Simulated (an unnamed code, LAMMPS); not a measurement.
# Which site? S in place of O in glassy 83P2O5-17Al2O3 (mol %) (80 atoms): runs compared

At which site of glassy 83P2O5-17Al2O3 (mol %) (80 atoms) does S in place of O cost least, and what about the site decides it?

Computed with the unnamed code: Kohn-Sham DFT, PBE, PAW (set soft_2), plane waves.

## 1. The cell as built

The cell holds 80 atoms: 20 P, 4 Al and 56 O. Cell: a = 10.138 Å, b = 10.138 Å, c = 10.138 Å, α = 90.0°, β = 90.0°, γ = 90.0°. 80 atoms (20 P, 4 Al, 56 O) placed at random at 2.43 g/cm³, melted at 4000 K for 10 ps at fixed volume with the Morse and Coulomb pair potential with partial charges (Pedone, Malavasi, Menziani, Cormack and Segre, J. Phys. Chem. B 110, 11780 (2006)). Quenched from 4000 K to 300 K at 6 K/ps and fixed volume, held 10 ps at zero pressure.

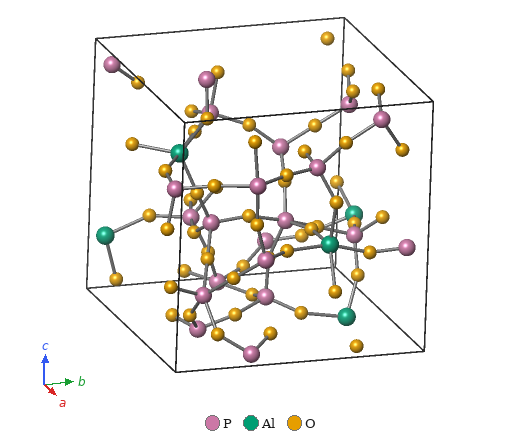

The cell as built. Bonds to atoms that aren't drawn are left out. Some periodic images of atoms are drawn too.

What the set-up can't give: The quench rate of 6 K/ps is orders of magnitude faster than experiment, which tends to freeze in extra defects. The network of bonds at the start is that of the classical potential that made the cell, and needn't be the one that DFT or experiment would give. The Brillouin zone is sampled at Γ only, in a cell whose shortest periodic width is 10 Å.

## 2. The reference run

The reference is a single point at the end of the relaxation.

Every defect cell starts from the geometry of this run and is relaxed in the fixed cell.

Its input, with most atom lines left out:

```yaml
crystal:
  lattice:
    - [10.13788, 0.0, 0.0]
    - [0.0, 10.13788, 0.0]
    - [0.0, 0.0, 10.13788]
  atoms:
    - { symbol: P, position: [0.89424, 0.79273, 0.9362] }
    - { symbol: P, position: [0.94552, 0.39546, 0.40489] }
    - { symbol: P, position: [0.82375, 0.61558, 0.71145] }
    - { symbol: P, position: [0.2031, 0.44841, 0.08136] }
    - { symbol: P, position: [0.03941, 0.69693, 0.17355] }
    - { symbol: P, position: [0.5399, 0.24559, 0.00855] }
    - { symbol: P, position: [0.87704, 0.98722, 0.37014] }
    [... atom lines 8 to 80 left out ...]
kpoints:
  mp_grid: { grid: [1, 1, 1] }
hamiltonian:
  xc: pbe
scf:
  occupations: { method: gaussian, width: 0.025 }
output:
  forces: true
  stress: true
  populations: intrinsic
  dos:
    method: { smearing: { sigma: 0.15 } }
    de: 0.1
    projected: { site_lists: { Al: [Al], O: [O], P: [P] } }
  eigenvalues: true
  write_density: true
  write_potential: true
  volumetric_format: npy
  elf: true
```

- free energy per atom: -613.3204 eV/atom
- r.m.s. force component: 0.00942 eV/Å
- pressure: -1.202 GPa

Filled and empty levels are parted by 3.11 eV (at Γ alone); a semilocal functional tends to put such gaps too low. In a disordered cell it changes from sample to sample, and tail or defect levels can set it.

## 3. The runs

Each row is one run, on 4 threads of Arm Neoverse V2, shared host. The free energy is the program's total, comparable only between runs with the same functional, potentials and atoms.

| run | atoms | outcome | ionic steps, all passes | free energy (eV) | time | host memory (GiB) |
| --- | --- | --- | --- | --- | --- | --- |
| Single point at the start | 80 | converged | - | -49055.604 | 8.9 s | 1.2 |
| Relaxation | 80 | converged | 19 | -49065.634 | 2.3 min | 1.2 |
| Single point at the relaxed geometry | 80 | converged | - | -49065.634 | 15 s | 1.2 |
| S on a site of O, site O78 | 80 | converged | 37 | -49399.816 | 12 min | 2.1 |
| S on a site of O, site O65 | 80 | converged | 28 | -49399.573 | 8.9 min | 2.0 |
| S on a site of O, site O36 | 80 | converged | 18 | -49398.950 | 6 min | 2.0 |
| S on a site of O, site O42 | 80 | converged | 22 | -49399.450 | 7.2 min | 1.9 |
| S on a site of O, site O43 | 80 | converged | 16 | -49399.306 | 5.1 min | 2.0 |
| S on a site of O, site O38 | 80 | converged | 10 | -49399.829 | 3.3 min | 2.0 |

In some runs the program notes that the exchange-correlation potential is rough where the density is thin and starting moments were not kept.

The surroundings of site O38, the cheapest one, after relaxation, nearest first, numbered as they follow in the input and with coordinates relative to it.

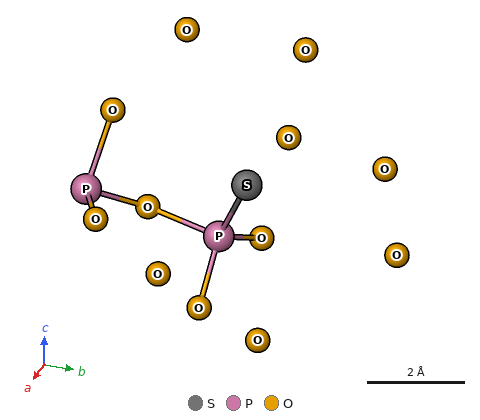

The atoms of the table, within 3.6 Å (arrows a, b, c point along x, y, z); some may hide others.

| atom | x | y | z | distance (Å) | bonds |
| --- | --- | --- | --- | --- | --- |
| S38 | -0.02 | 0.25 | 0.29 | 0.38 | 1 |
| P16 | -0.59 | -0.52 | -1.37 | 1.58 | 4 |
| O59 | 0.50 | -0.57 | -2.51 | 2.62 | 2 |
| O68 | -0.98 | -2.20 | -1.19 | 2.69 | 2 |
| O53 | -1.88 | 0.01 | -1.99 | 2.74 | 2 |
| O46 | 1.37 | -2.59 | -0.35 | 2.95 | 2 |
| O40 | 3.09 | -0.66 | -0.38 | 3.18 | 2 |
| O48 | -0.71 | -2.92 | 1.10 | 3.20 | 2 |
| P19 | 0.01 | -3.24 | -0.46 | 3.27 | 5 |
| O43 | 1.53 | 1.63 | 2.48 | 3.34 | 2 |
| O64 | -1.18 | 1.10 | 3.06 | 3.45 | 2 |
| O45 | 0.06 | 3.27 | 1.29 | 3.52 | 2 |
| O56 | 2.75 | 1.44 | -1.73 | 3.55 | 2 |
| O76 | -1.25 | -1.52 | 3.00 | 3.59 | 2 |
| O36 | -0.77 | 3.31 | -1.18 | 3.60 | 2 |

The column of bonds counts only the pairs O-P within 2.11 Å, O-Al within 2.38 Å, P-S within 2.33 Å; other neighbours, such as metal atoms beside each other in a compound, aren't counted, and periodic images can show an atom twice.

## 4. The sites compared

All these cells hold the same atoms, so their energies can be compared with no chemical potential.

| site | neighbours | mean distance (Å) | atoms within 6 Å | energy over the best site (eV) | before relaxation (eV) | gain on relaxing (eV) |
| --- | --- | --- | --- | --- | --- | --- |
| O38 | P | 1.47 | 64 | 0.00 | 0.00 | 6.47 |
| O78 | P | 1.46 | 71 | 0.01 | 1.38 | 7.84 |
| O65 | AlP | 1.78 | 61 | 0.26 | 1.03 | 7.25 |
| O42 | P2 | 1.60 | 72 | 0.38 | 3.45 | 9.55 |
| O43 | AlP | 1.68 | 69 | 0.52 | 2.48 | 8.43 |
| O36 | P2 | 1.62 | 68 | 0.88 | 2.16 | 7.75 |

Neighbours are those of the relaxed host within 2.11 Å (O-P), 2.43 Å (O-Al); other pairs aren't counted.

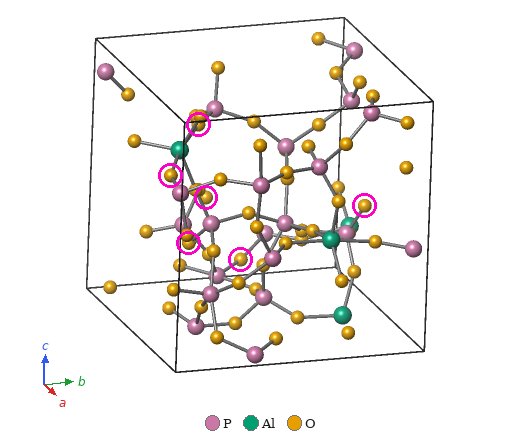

The relaxed cell with the tried sites ringed. Bonds to atoms that aren't drawn are left out. Some periodic images of atoms are drawn too.

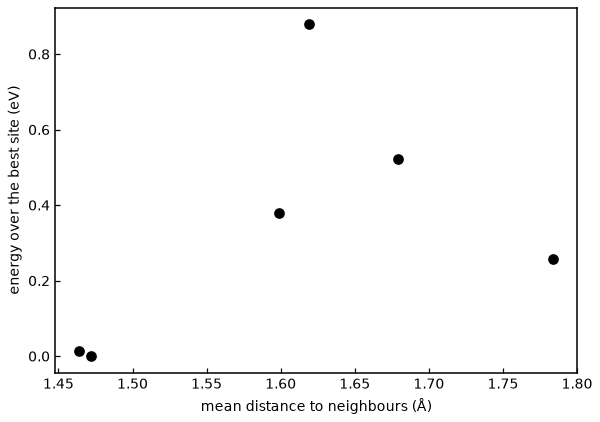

Site energy against the site's surroundings.

## 5. Outcome

The cheapest site is O38 (1 neighbour, P); the dearest, O36 (2 neighbours, P2), costs 0.88 eV more. O78 lies within 0.02 eV of the cheapest, a tie at this tolerance. By coordination the energies over the best site are 0.00 to 0.01 eV with 1 neighbour and 0.26 to 0.88 eV with 2 neighbours. Relaxation gains 6.5 to 9.5 eV and leaves the best site the same.

Caveats: Defects are neutral and interact with their images. The reference ran with gaussian smearing of 0.025 eV, but 6 of the 6 defect cells with fermi-dirac smearing of 0.025 eV, spin polarised. In a disordered cell the relaxation can also rearrange atoms far from the site. In the spin-polarised runs the search for a state of lower energy was switched off. Only 6 of the 56 O sites were tried; unless symmetry makes the others alike to these, a cheaper one may exist.

The DFT runs together took 46 min of wall time.

[Logs are printed without paths, hosts, clocks, repeated set-up lines and the standing remarks that a program may print on its own settings, such as how far it seeks lower states.]

[Hosts, paths, dates, database ids (printed as entryN), source tags and the programs' standing remarks are cut or masked in the printed files.]
